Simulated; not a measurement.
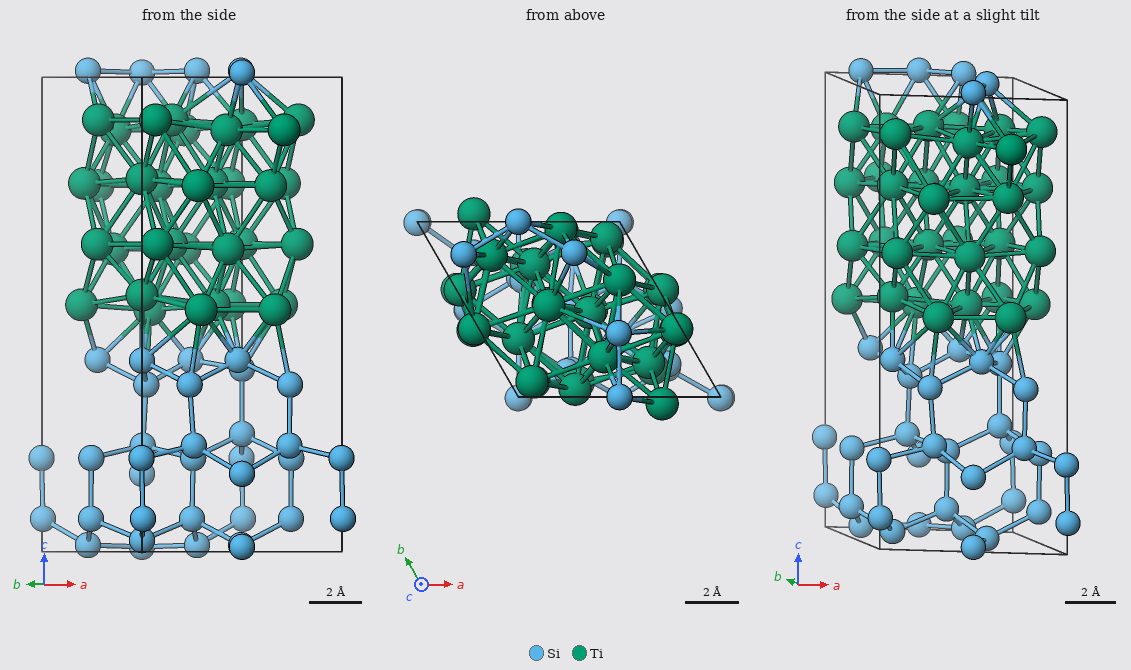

A ball-and-stick picture of a periodic stack of two materials, seen from the side, from above and from the side at a slight tilt; the box is the simulation cell in a reduced setting, and 1×1 cells are drawn in the plane (a layer on the cell's face shows at both ends).

Question: State the materials and surface orientations.

Answer: Si (1 1 1) (Fd-3m, 24 atoms) and Ti (0 0 1) (P6_3/mmc, 28 atoms).

Question: Give the in-plane cell and the period of the stack.

Answer: The in-plane vectors are 7.74 and 7.74 Å long, those of Si, to which Ti is strained; the stack repeats after 18.3 Å.

The atoms and the stacking vector were relaxed with DFT PBE, scalar-relativistic, plane waves, PAW, the in-plane cell held. The two parents, named as they started, are listed structures, not always the stable forms, and thin layers can change their stacking on relaxation.

Run time: the PBE cell relaxation behind this (52 atoms in its input) took 13 min (wall time) on 8 threads of Intel Xeon Platinum 8488C (Sapphire Rapids), with a peak memory of 10 GiB. The host was shared, and the program was a development build.
